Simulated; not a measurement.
## Run report: Ga$_{2}$S$_{3}$, band-structure calculation

- system: Ga$_{2}$S$_{3}$ (Imm2, 5 atoms in the cell)
- method: DFT, r2SCAN, plane waves, PAW, no spin polarisation

The structure derives from a Materials Project entry. The geometry comes from this level: r2SCAN. Figures and captions count atoms from 1; the log counts them from 0 in places.

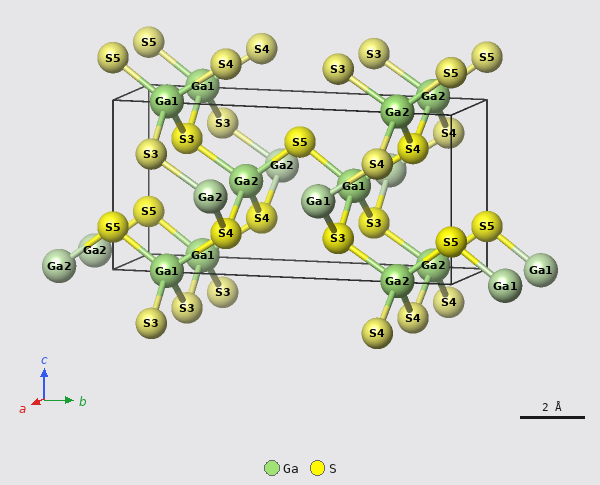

*The structure as given in the input (ball-and-stick view of the cell 2 times as large as that of the calculation, set on its symmetry axes, seen slightly off an axis; neighbours outside the cell are drawn fainter; atoms are numbered from 1 in the order of the input). An atom can appear more than once, as a periodic image.*

Near neighbours in the periodic cell (some may lie outside the picture): Ga has 4 S at 2.20 to 2.32 Å; S has 3 Ga at 2.32 Å; S has 2 Ga at 2.20 Å.

The input:
```yaml
crystal:
  lattice:
    - [-1.8378747292, 5.5644619362, 2.6798643513]
    - [1.8378747292, -5.5644619362, 2.6798643513]
    - [1.8378747292, 5.5644619362, -2.6798643513]
  atoms:
    - { symbol: Ga, position: [0.1662744388, 0.0070104299, 0.1592640089] }
    - { symbol: Ga, position: [0.847746421, 0.0070104299, 0.8407359911] }
    - { symbol: S, position: [0.9083786351, 0.2424321938, 0.6659464413] }
    - { symbol: S, position: [0.5764857525, 0.2424321938, 0.3340535587] }
    - { symbol: S, position: [0.2511137625, 0.2511137625, 0.0] }
kpoints:
  mp_grid: { grid: [8, 8, 8] }
  band_path:
    path:
      - [0.0, 0.0, 0.0]
      - [0.5, -0.5, 0.5]
      - [0.2772725326, -0.2772725326, 0.7227274674]
      - [-0.2772725326, 0.2772725326, 0.2772725326]
      - [0.3079854831, 0.3079854831, -0.3079854831]
      - [0.6920145169, -0.3079854831, 0.3079854831]
      - [0.0, 0.5, 0.0]
      - [0.25, 0.25, 0.25]
      - [0.5, 0.0, 0.0]
    npoints: 1
hamiltonian:
  xc: r2scan
scf:
  occupations: { method: fixed }
  n_extra_bands: 5
output:
  forces: true
  stress: true
  eigenvalues: true
```

Launched with:
```bash
dft run input.yaml --threads 4 --pin off --max-ram 5529MiB --backend cpu --events-out ev --progress --plain --runs-dir out
```

Log:
```
basis.fft_grid_basis auto: the FFT boxes are laid along the combinations [[1, 1, 0], [0, 1, 1], [0, 0, 1]] of the cell's own vectors, 5.360, 3.676 and 6.444 Å long. The dense box has 40×27×48 points. Along the cell's own vectors, as sized, it would have 48×48×48, 2.13 times as many. Of the 4 symmetry operations that the crystal satisfies within crystal.symmetry.tolerance (time reversal apart; of a slab, those that keep its plane) the dense box along the cell's own vectors carries 4, and the one as laid loses 3 of those. basis.fft_grid_basis: typed keeps the cell's own vectors: state it where this run's energies or levels are differenced outside the engine with another run's, or held beside a run that keeps those vectors.
scf.n_extra_bands = 5 over 22 filled bands (N_el = 44.0): the run solves 27 bands
Engine: dft, aarch64-unknown-linux-gnu
Pseudopotentials: kind: paw
Pseudopotential: Ga, paw, valence charge 13, recommended cutoff 500 eV (meta_gga), Ga.paw
Pseudopotential: S, paw, valence charge 6, recommended cutoff 500 eV (meta_gga), S.paw
Functional definition: r2SCAN
  parameter k0 = 0.174
  parameter k1 = 0.065
  parameter a1 = 4.9479
  exchange = r2scan_x(k0 = k0, k1 = k1, a1 = a1)
  correlation = r2scan_c
Crystal: 5 atoms, lattice volume = 109.626 Å³
Basis set: ecut = 500 eV, 2791 PW (Γ), FFT grids on a1+a2, a2+a3, a3, exchange–correlation on 160×108×192 points (64 copies of the dense FFT grid, shifted against one another)
Bands: 27, of which v1, the nominal top of the filled ones, is band 22 counted from 1 (21 counted from 0)
Symmetry: 4 space group operations
Space group: Imm2 (ITA 44), of the structure as read, at distance tolerance 4.8e-5 Å
k-points: 95 of 512 (time reversal used)
Non-local potential: Ga, projectors of the file, l = 0: 2, l = 1: 2, l = 2: 3, l = 3: 1
Non-local potential: S, projectors of the file, l = 0: 2, l = 1: 2, l = 2: 2
PAW form: soft (Blöchl's): semilocal exchange-correlation on the pseudo side does not see the compensation charge
PAW frozen core: Ga, regenerated for the run's functional (the file was generated under x = pbe(κ = 0.804, μ = 0.2195149727645171), c = pbe(β = 0.06672455060314922))
PAW frozen core: S, regenerated for the run's functional (the file was generated under x = pbe(κ = 0.804, μ = 0.2195149727645171), c = pbe(β = 0.06672455060314922))
PAW one-centre angular grid: Ga, 590 points (default); XC on 160 Gauss nodes
PAW one-centre angular grid: S, 302 points (default); XC on 160 Gauss nodes
Initial density: superposition of atomic densities (neutral atoms: chi_scale 0, normalization atom), corrected by the library's trained network
Initial wavefunctions: pseudopotential atomic-orbital guess
Functional: x = r2scan, c = r2scan; τ floored in thin density (d = 2e-4 eV/Å³)
SCF iter   1: F=—  HF=-10302.013837 eV  |F-HF|=—  |Δ(HF+E_count)|=         —  Δρ=8.52e-3  dr2=3.66e-2  dr2_τ=2.82e-2  ethr=1.77e-3  ⟨swp⟩=4.7  Hψ=9985  notcnv=0  defer=275
preconditioner: auto → Resta (q_TF=auto, 2.343 Å⁻¹)  ε∞=3.6  [insulator: Δε(μ)=1.943 eV  Ē_g=14.667 eV  n_scr=20 (ndim 8)  ℏωp=23.5 eV  f_vac=0.019  ε∞_Penn≈3.6]
SCF iter   2: F=—  HF=-10302.036078 eV  |F-HF|=—  |Δ(HF+E_count)|=   2.22e-2  Δρ=3.13e-3  dr2=7.98e-3  dr2_τ=2.44e-4  ethr=8.33e-5  ⟨swp⟩=2.4  Hψ=5643  notcnv=0  defer=283
SCF iter   3: F=—  HF=-10302.035186 eV  |F-HF|=—  |Δ(HF+E_count)|=   8.92e-4  Δρ=2.19e-3  dr2=2.95e-3  dr2_τ=2.40e-5  ethr=1.81e-5  ⟨swp⟩=2.0  Hψ=4750  notcnv=0  defer=285
SCF iter   4: F=—  HF=-10302.035180 eV  |F-HF|=—  |Δ(HF+E_count)|=   6.16e-6  Δρ=1.97e-4  dr2=3.00e-5  dr2_τ=7.75e-6  ethr=6.71e-6  ⟨swp⟩=2.9  Hψ=4632  notcnv=0  defer=285
SCF iter   5: F=—  HF=-10302.035199 eV  |F-HF|=—  |Δ(HF+E_count)|=   1.92e-5  Δρ=7.84e-5  dr2=6.51e-6  dr2_τ=1.98e-7  ethr=6.81e-8  ⟨swp⟩=2.0  Hψ=3270  notcnv=0  defer=118
SCF iter   6: F=—  HF=-10302.035204 eV  |F-HF|=—  |Δ(HF+E_count)|=   4.79e-6  Δρ=3.75e-5  dr2=1.48e-6  dr2_τ=2.50e-8  ethr=1.48e-8  ⟨swp⟩=2.8  Hψ=3453  notcnv=0  defer=122
SCF iter   7: F=—  HF=-10302.035205 eV  |F-HF|=—  |Δ(HF+E_count)|=   1.11e-6  Δρ=9.18e-6  dr2=1.16e-7  dr2_τ=1.67e-9  ethr=3.35e-9  ⟨swp⟩=2.0  Hψ=3416  notcnv=0  defer=126
SCF iter   8: F=-10302.035205 eV  HF=-10302.035205 eV  |F-HF|=1.82e-9  |Δ(HF+E_count)|=   5.60e-8  Δρ=1.81e-6  dr2=5.00e-9  dr2_τ=1.26e-10  ethr=2.27e-10  ⟨swp⟩=9.7  Hψ=12776  notcnv=0
SCF 1 converged in 8 iterations: F = -10302.035205 eV  dr2 = 5.00e-9
  greatest PAW one-centre occupation: 0.994 electrons in one spin orbital (limit 2), on the Ga atom at site 0 (counted from 0), in its partial waves of l = 2
```

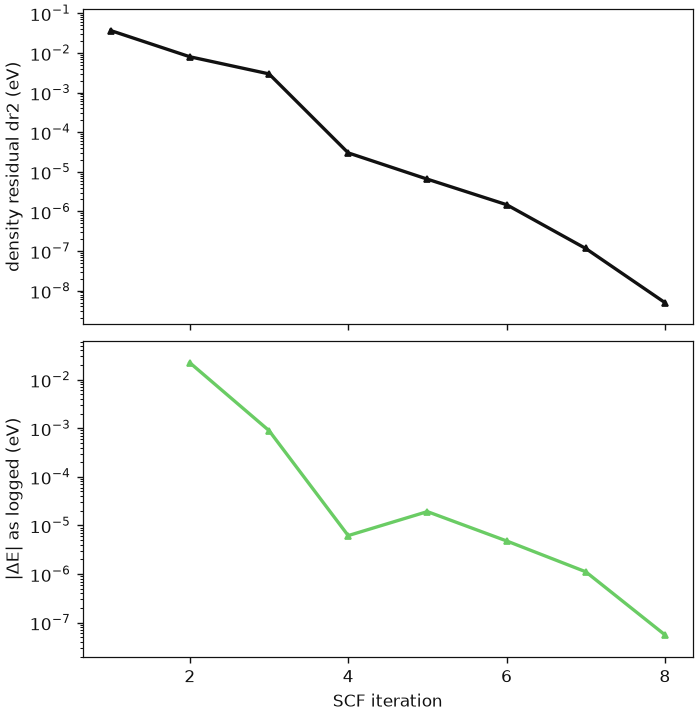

*Convergence of the self-consistent field: density residual dr2 and size of the energy change against the SCF iteration.*

The residual falls at every step.

```
NSCF: frozen V_eff on 9 k-points
SCF converged after 8 iterations
Free energy (F): -10302.035205 eV
Harris-Foulkes:  -10302.035205 eV  (|F-HF|=1.82e-9)
Internal energy: -10302.035205 eV  (E = F + TS)
E sigma→0 (E₀):  -10302.035205 eV
Fermi energy:    5.470578 eV
--- Per-component energies (eV) ---
  E_band       = -213.203290
  E_kinetic    = 548.662961
  E_local      = -5090.529284  (includes V_loc(G=0)·N_el)
  E_nonlocal   = 944.077339
  E_hartree    = 2320.038466
  E_xc         = -398.006162
  E_vxc        = -399.789831  (∫ρ·V_xc dr)
  E_paw        = -5842.017565  (= ΣΔE_a)
  E_vpaw       = -875.106882  (= ΣTr[D̂ρ^β])
  E_aug_tail   = -0.000078  (compensation charges beyond the density's cutoff)
  E_vtau       = 19.402438  (kinetic-family band-sum trace: ∫τ·v_τ [+ j·A + Jᵃ·Aᵃ] dr)
  E_ewald      = -2782.625441
  E_core_change = -1.635440  (= ΣΔE_core)
  E_smearing   = -0.000000  (= −TS)
  E_closure    = -0.000000  (closes the sum)
  Σ components = -10302.035205   (vs F -10302.035205, Δ=0.00e0)
--- Forces (eV/Å), atoms counted from 1 ---
  atom   1  Ga     0.00000000    -0.00422157    -0.00095936
  atom   2  Ga     0.00000000     0.00422157    -0.00095936
  atom   3  S     -0.00000000    -0.00137932     0.00267152
  atom   4  S     -0.00000000     0.00137932     0.00267152
  atom   5  S     -0.00000000     0.00000000    -0.00342921
  max |Σ_I F_I| component: 4.88e-6 eV/Å
--- Stress (GPa, compression-positive) ---
       -0.001862      -0.000000      -0.000000
       -0.000000       0.015219       0.000000
       -0.000000       0.000000      -0.006430
  P = ⅓ Tr σ = 0.0023 GPa (0.023 kbar)
--- Band table (eV; the first three rows and the last of 95) ---
  k-point 0: bands = ["-10.3355", "-10.2754", "-10.0434", "-10.0383", "-10.0350", "-10.0030", "-9.9389", "-9.9328", "-9.9044", "-9.9029", "-9.4781", "-7.5008", "-6.7046", "-2.0592", "0.6129", "1.2137", "1.2921", "2.2494", "3.1642", "4.3393", "4.4144", "5.3374", "7.4207", "8.4409", "10.0416", "11.0332", "11.1958"]
  k-point 1: bands = ["-10.3378", "-10.2765", "-10.1016", "-10.0341", "-10.0288", "-10.0027", "-9.9394", "-9.9317", "-9.9093", "-9.9045", "-9.2890", "-7.4499", "-6.6959", "-2.0159", "0.7103", "1.0411", "1.4803", "1.7547", "2.6828", "4.1863", "4.2320", "4.9012", "8.0825", "9.2319", "10.3816", "10.7708", "11.1776"]
  k-point 2: bands = ["-10.3442", "-10.2877", "-10.1775", "-10.0220", "-10.0185", "-9.9963", "-9.9391", "-9.9338", "-9.9127", "-9.9070", "-8.8376", "-7.3400", "-6.7016", "-1.9564", "0.3067", "1.0094", "1.0850", "1.6134", "2.4762", "3.5826", "3.8711", "4.2902", "8.7471", "9.6717", "10.0474", "10.2470", "11.0658"]
  k-point 94: bands = ["-10.3518", "-10.2494", "-10.1245", "-10.0412", "-10.0254", "-10.0053", "-9.9569", "-9.9182", "-9.9180", "-9.8885", "-9.0366", "-7.9550", "-6.9870", "-1.3618", "0.4453", "1.6807", "2.0283", "2.4732", "3.2315", "3.4228", "3.4268", "5.4706", "8.0159", "8.3085", "8.3560", "10.7385", "11.2714"]
```

File bands.tsv:
```
# k_distance	band_0	band_1	band_2	band_3	band_4	band_5	band_6	band_7	band_8	band_9	band_10	band_11	band_12	band_13	band_14	band_15	band_16	band_17	band_18	band_19	band_20	band_21	band_22	band_23	band_24	band_25	band_26
# fermi_ev = 5.470578
# lock_threshold_ev = 1e-6
# [0, 0, 0] at k_distance = 0.000000
# [0.5, -0.5, 0.5] at k_distance = 0.564582
# [0.2772725326, -0.2772725326, 0.7227274674] at k_distance = 1.326025
# [-0.2772725326, 0.2772725326, 0.2772725326] at k_distance = 1.920605
# [0.3079854831, 0.3079854831, -0.3079854831] at k_distance = 3.112233
# [0.6920145169, -0.3079854831, 0.3079854831] at k_distance = 3.738878
# [0, 0.5, 0] at k_distance = 4.772181
# [0.25, 0.25, 0.25] at k_distance = 5.054472
# [0.5, 0, 0] at k_distance = 5.909153
# levels_relative_to = fermi_ev
# free_energy_ev = -10302.035205
# largest_residual_norms_ev = 3.425e-4 4.365e-4 4.119e-4 2.523e-4 3.294e-4 2.603e-4 1.204e-3 1.116e-3 1.250e-3 1.900e-4 1.096e-3 7.014e-4 6.328e-4 1.123e-3 1.801e-3 1.920e-3 1.968e-3 1.922e-3 2.421e-3 1.753e-3 1.847e-3 1.790e-3 1.358e-3 1.251e-3 1.710e-3 1.618e-3 2.090e-3
0.000000	-15.806089	-15.745993	-15.514002	-15.508895	-15.505590	-15.473548	-15.409453	-15.403351	-15.375007	-15.373468	-14.948721	-12.971334	-12.175197	-7.529780	-4.857728	-4.256847	-4.178523	-3.221150	-2.306386	-1.131271	-1.056220	-0.133141	1.950073	2.970316	4.571014	5.562607	5.725253
0.564582	-15.822339	-15.719938	-15.595058	-15.511825	-15.496023	-15.475848	-15.427433	-15.388792	-15.388535	-15.359072	-14.507143	-13.425535	-12.457580	-6.832384	-5.025247	-3.789883	-3.442315	-2.997413	-2.239040	-2.047781	-2.043764	0.000000	2.545277	2.837933	2.885447	5.267931	5.800825
1.326025	-15.826832	-15.792264	-15.688619	-15.480980	-15.478508	-15.444534	-15.419109	-15.401392	-15.387099	-15.373059	-13.204252	-13.018531	-12.407444	-6.980985	-6.856597	-4.669956	-4.068727	-3.460138	-2.912488	-2.423715	-1.869539	-1.840574	2.818118	3.219146	3.235050	3.579396	5.575836
1.920605	-15.826832	-15.792264	-15.688619	-15.480980	-15.478508	-15.444534	-15.419109	-15.401392	-15.387099	-15.373059	-13.204252	-13.018531	-12.407444	-6.980985	-6.856597	-4.669956	-4.068727	-3.460138	-2.912488	-2.423715	-1.869539	-1.840574	2.818118	3.219146	3.235050	3.579396	5.575836
3.112233	-15.801091	-15.695360	-15.689015	-15.501518	-15.495542	-15.490599	-15.418731	-15.390089	-15.381892	-15.362650	-14.043145	-13.816443	-12.556594	-6.390332	-6.113084	-3.654087	-3.054271	-2.926046	-2.449934	-1.857831	-1.468533	-0.175777	2.288123	2.643676	3.511680	5.619917	5.928406
3.738878	-15.801091	-15.695360	-15.689015	-15.501518	-15.495542	-15.490599	-15.418731	-15.390089	-15.381892	-15.362650	-14.043145	-13.816443	-12.556594	-6.390332	-6.113084	-3.654087	-3.054271	-2.926046	-2.449934	-1.857831	-1.468533	-0.175777	2.288123	2.643676	3.511680	5.619917	5.928406
4.772181	-15.821311	-15.804503	-15.689303	-15.496354	-15.492883	-15.442954	-15.402286	-15.393804	-15.385895	-15.383977	-13.146274	-12.948547	-12.268659	-7.404604	-7.263122	-4.454031	-4.443165	-3.569943	-3.330281	-2.041912	-1.635687	-1.330477	2.664502	3.562975	4.888776	5.436230	6.262526
5.054472	-15.817169	-15.809113	-15.688762	-15.497613	-15.491697	-15.443170	-15.400569	-15.394580	-15.385920	-15.384760	-13.069241	-13.045919	-12.244211	-7.467894	-7.217852	-4.579006	-4.107559	-4.008525	-2.636478	-2.403646	-1.808120	-1.368055	2.961639	3.595498	4.950729	5.297785	5.933390
5.909153	-15.784538	-15.739551	-15.659055	-15.499457	-15.497367	-15.495315	-15.414013	-15.395132	-15.379020	-15.365143	-14.075899	-13.819247	-12.459908	-6.991982	-5.608367	-3.548681	-2.832878	-2.820192	-2.667841	-2.106533	-1.637335	-0.239853	2.384918	3.059595	4.319402	5.139742	5.879555
```

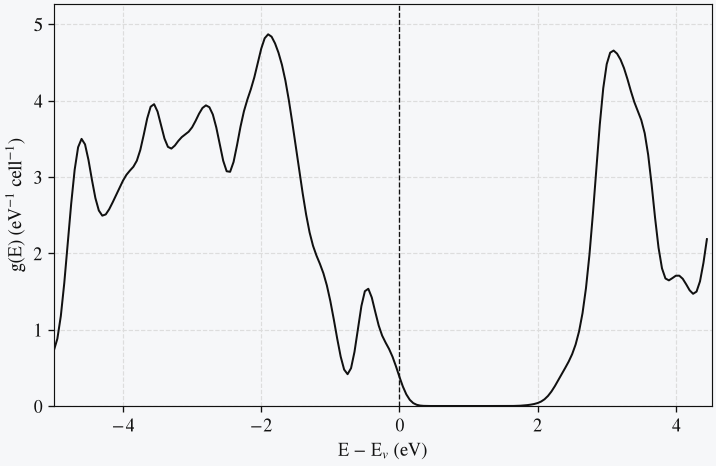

*Density of states (the curve is built from the levels of the k mesh with Gaussians 0.3 eV wide, which also blur the band edges), with energies from the valence-band top.*

There is a gap of 1.95 eV on the k-point mesh. Small ripples come from the finite k-point mesh.

Summary:

```csv
quantity,value
outcome,converged
space group (tolerance 0.01 Å),Imm2 (44)
electrons treated,44
free energy,−10302.0352 eV
Fermi energy,5.471 eV
gap on the k-point mesh,1.95 eV
pressure,0.00 GPa
largest force (length of the vector),0.004 eV/Å
hardware,"4 threads of Arm Neoverse V2, 24 GiB of memory available, shared host"
wall time,21 s (CPU time 83 s)
peak memory,0.71 GiB
```
